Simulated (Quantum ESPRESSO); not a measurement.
# Where the states of 1T-SnBr₂ bilayer lie

1T-SnBr₂ bilayer, a = 4.330 Å in the plane. Computed with LDA in Quantum ESPRESSO (a plane-wave cutoff of 544 eV and 6 × 6 × 1 k-points). The curves are smoothed (Gaussian, σ = 0.18 eV). Zero is the top of the valence band.

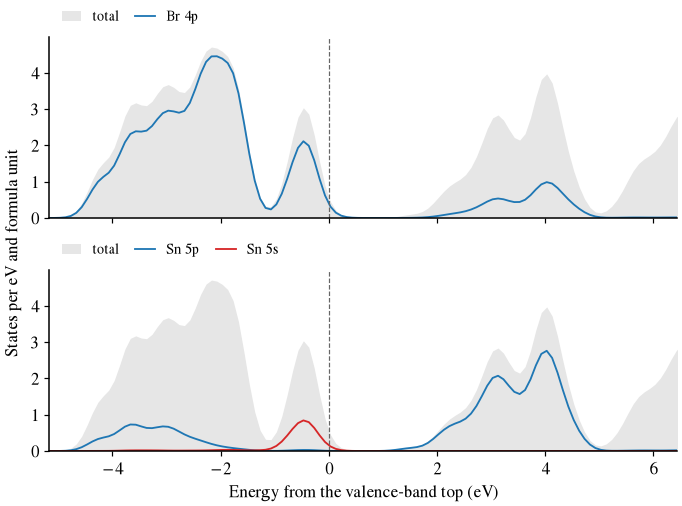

At the top of the valence band, within 1 eV of its edge, the states are mainly Br 4p (70 %) with Sn 5s (28 %). Above the gap of 1.4 eV, the first 1.5 eV of empty states are mostly Sn 5p (76 %) with Br 4p (15 %). The highest peak of filled states in the plot, at about −2.2 eV, is nearly all Br 4p (95 %).

LDA as a rule gives too small a gap. The run has no spin–orbit coupling, which matters for Br and Sn.

Measured cost of this study's runs, whether or not they are used above (LDA, SnBr2, 6 atoms, k-mesh 6×6×1, cutoff 544.2 eV), all on 4 MPI ranks of Intel Xeon Platinum 8375C at 2.90GHz (Ice Lake), shared host:

| program | run | wall time |
| --- | --- | --- |
| Quantum ESPRESSO's pw.x | SCF | 66 s |
| Quantum ESPRESSO's projwfc.x | projections | 2.1 s |

Each time is that of one step. Some steps read the files of earlier runs, which need not all be listed here.

[This study's Quantum ESPRESSO runs used version 7.5.]
